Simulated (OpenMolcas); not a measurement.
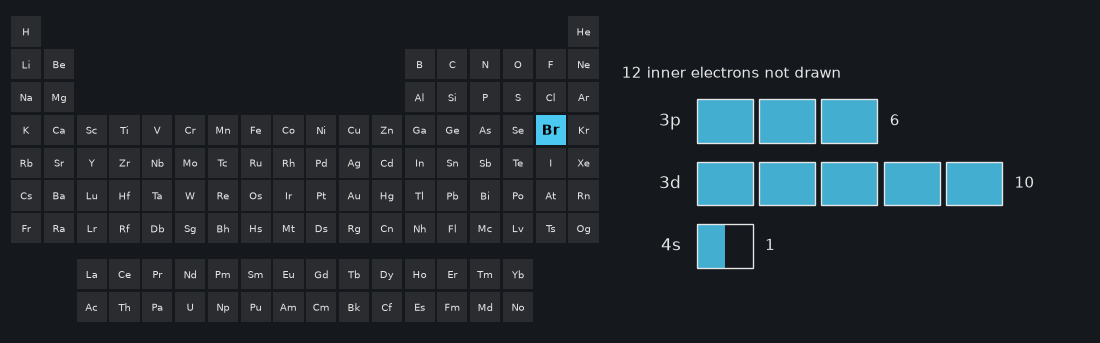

Fig. 1: Left, the place of bromine in the periodic table; right, the outer shells of the leading configuration of the lowest level: a box for each of the 2l + 1 orbitals, shaded by the share of the shell that is filled, with the electron count at the right.

# Run report: Br⁶⁺, multiconfigurational calculation

System: Br⁶⁺.
Method: state-averaged SS-CASPT2, IPEA shift 0.35, sigma2 shift 0.2 hartree, closed shells 3d correlated, active space 1 electron in the shells 4s 4p 5s 5p, basis ANO-RCC-VDZP, X2C scalar Hamiltonian, spin-orbit coupling by RASSI with atomic mean-field integrals (OpenMolcas).

## Key numbers

- outcome: converged
- lowest level: 4s ²S₁/₂
- first excited level: 4p ²P°₁/₂, 133,749 cm⁻¹
- energy of the lowest spin-free term: −2595.03812 hartree
- energy of the lowest spin-orbit level: −2595.03812 hartree
- CASPT2 correlation energy: −0.0059 hartree
- largest spread among components of a term: 0.0 cm⁻¹
- lowest reference weight: 0.999
- hardware: 1 CPU thread, shared host
- wall time: 0.78 s

## Remarks

The run is of multi-state type; this report uses its single-state energies. Limits: extra active shells serve correlation only, their own levels not computed; small basis contracted for the neutral atom, rough for a high charge.

## The input
```
&GATEWAY
Coord
1

Br 0.0 0.0 0.0
Basis=ANO-RCC-VDZP
Group=XYZ
NoMove
AngMom=0.0 0.0 0.0
AMFI
RX2C
&SEWARD
&RASSCF
FileOrb=start.orb
Symmetry=1
Spin=2
nActEl=1 0 0
Inactive=8 6
Ras2=1 3
CIRoot=1 1 1
SDav=1
CIMx=300
Iter=120 100
PrWF=0.3
OrbListing=Nothing
MaxOrb=0
Atom
>>> COPY $Project.JobIph JOBPRE
&RASSCF
FileOrb=start.orb
Symmetry=1
Spin=2
nActEl=1 0 0
Inactive=8 6
Ras2=2 6
CIRoot=1 1 1
SDav=2
CIMx=300
Iter=120 100
PrWF=0.3
OrbListing=Nothing
MaxOrb=0
Atom
>>> COPY $Project.JobIph JOB001
&RASSCF
FileOrb=start.orb
Symmetry=2
Spin=2
nActEl=1 0 0
Inactive=8 6
Ras2=2 6
CIRoot=3 3 1
SDav=6
CIMx=300
Iter=120 100
PrWF=0.3
OrbListing=Nothing
MaxOrb=0
Atom
>>> COPY $Project.JobIph JOB002
&RASSI
NrOfJobIphs=2 1 3
1
1 2 3
IphNames
JOB001
JOB002
EJob
SpinOrbit
DIPRint=1.0
SOCoupling=1000.0
Subsets=2
MEES
Property=10
'ANGMOM' 1 'ANGMOM' 2 'ANGMOM' 3 'MLTPL  1' 1 'MLTPL  1' 2 'MLTPL  1' 3
'AMFI' 1 'AMFI' 2 'AMFI' 3 'MLTPL  2' 6
SOProperty=3
'ANGMOM' 1 'ANGMOM' 2 'ANGMOM' 3
>>> COPY JOB001 $Project.JobIph
&CASPT2
Multistate=1 1
Frozen=3 6
IPEA=0.35
Sig2=0.2
MaxIter=60
WThr=0.0 0.3 0.05
PrWF=0.5
NoMix
>>> COPY JOB002 $Project.JobIph
&CASPT2
Multistate=3 1 2 3
Frozen=3 6
IPEA=0.35
Sig2=0.2
MaxIter=60
WThr=0.0 0.3 0.05
PrWF=0.5
NoMix
```

The file start.orb holds starting orbitals from an earlier step. A driver script formed the levels outside the program, from RASSI's spin-orbit matrix and the CASPT2 energies (for multi-state variants, the effective Hamiltonian), averaged over the components of each term or state. The log and the time are those of the CASPT2 step.

Launched with:
```bash
OMP_NUM_THREADS=1 MOLCAS_MEM=2252 MOLCAS_PROJECT=a pymolcas a.inp > a.log  # once for each step of the input, in one work folder
```

## The program's output (extracts)
```
--- CASPT2 ---
Orbital specifications:
      -----------------------

      Symmetry species                           1   2
                                                ag  au
      Frozen orbitals                            3   6
      Inactive orbitals                          5   0
      Active orbitals                            2   6
      Secondary orbitals                         5   0
      Deleted orbitals                           0   0
      Number of basis functions                 15  12
Type of calculation                        SS-CASPT2
      Fock operator                              state-specific
      IPEA shift                                 0.35
      Real shift                                 0.00
      Imaginary shift                            0.00
      Sigma^2 regularizer                        0.20
      The input orbitals will be transformed to quasi-canonical
Reference energy:       -2595.0321906276
      E2 (Non-variational):      -0.0059320260
      Shift correction:          -0.0000000000
      E2 (Variational):          -0.0059320260
      Total energy:           -2595.0381226536
      Residual norm:              0.0000000001
      Reference weight:           0.99926
      Contributions to the CASPT2 correlation energy
      Active & Virtual Only:         -0.0000000000
      One Inactive Excited:          -0.0012756496
      Two Inactive Excited:          -0.0046563764
::    CASPT2 Root  1     Total energy:  -2595.03812265
--- CASPT2 ---
Orbital specifications:
      -----------------------

      Symmetry species                           1   2
                                                ag  au
      Frozen orbitals                            3   6
      Inactive orbitals                          5   0
      Active orbitals                            2   6
      Secondary orbitals                         5   0
      Deleted orbitals                           0   0
      Number of basis functions                 15  12
Type of calculation                        MS-CASPT2
      Fock operator                              state-specific
      IPEA shift                                 0.35
      Real shift                                 0.00
      Imaginary shift                            0.00
      Sigma^2 regularizer                        0.20
      The input orbitals will be transformed to quasi-canonical
Reference energy:       -2594.4071893695
      E2 (Non-variational):      -0.0056118357
      Shift correction:          -0.0000000031
      E2 (Variational):          -0.0056118389
      Total energy:           -2594.4128012084
      Residual norm:              0.0000002675
      Reference weight:           0.99927
      Contributions to the CASPT2 correlation energy
      Active & Virtual Only:          0.0000000000
      One Inactive Excited:          -0.0011309604
      Two Inactive Excited:          -0.0044808754
Reference energy:       -2594.4071893695
      E2 (Non-variational):      -0.0056118357
      Shift correction:          -0.0000000031
      E2 (Variational):          -0.0056118389
      Total energy:           -2594.4128012084
      Residual norm:              0.0000002675
      Reference weight:           0.99927
      Contributions to the CASPT2 correlation energy
      Active & Virtual Only:          0.0000000000
      One Inactive Excited:          -0.0011309604
      Two Inactive Excited:          -0.0044808754
::    CASPT2 Root  1     Total energy:  -2594.41280121
::    CASPT2 Root  2     Total energy:  -2594.41280121
::    CASPT2 Root  3     Total energy:  -2594.41280121
::    MS-CASPT2 Root  1     Total energy:  -2594.41280121
::    MS-CASPT2 Root  2     Total energy:  -2594.41280121
::    MS-CASPT2 Root  3     Total energy:  -2594.41280121
```

## Spin-orbit levels, grouped by J and assigned

```tsv
Configuration	Level	E (cm⁻¹)	LS purity (%)	Landé g
4s	²S₁/₂	0	100	2.002
4p	²P°₁/₂	133,700	100	0.666
4p	²P°₃/₂	139,000	100	1.334
```

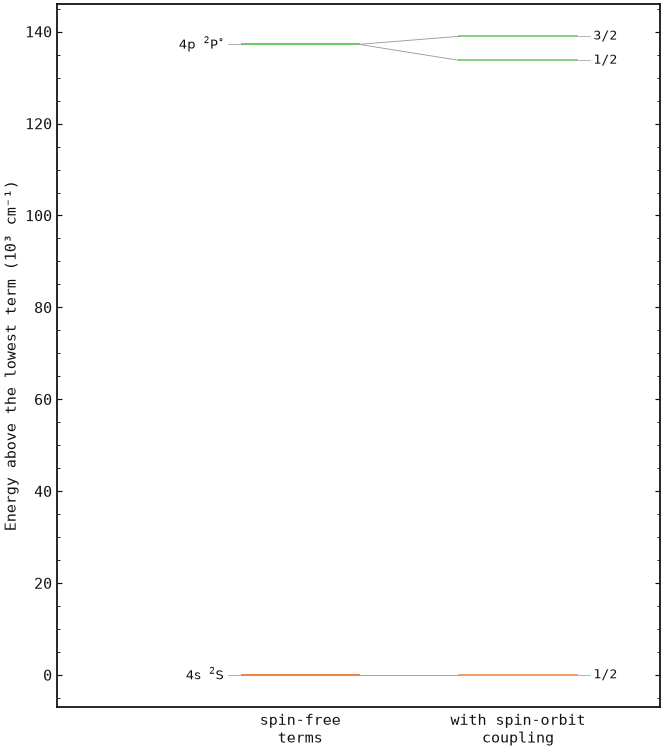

Fig. 2: Terms of Br VII (Br⁶⁺) without and with spin-orbit coupling; numbers at the right are J. 4s ²S (at 0) gives the one level J = 1/2; 4p ²P° (at 137,000 cm⁻¹) splits over 5,240 cm⁻¹ into J = 1/2, 3/2 from the bottom up (normal). The ground level lies 0 below the lowest term.
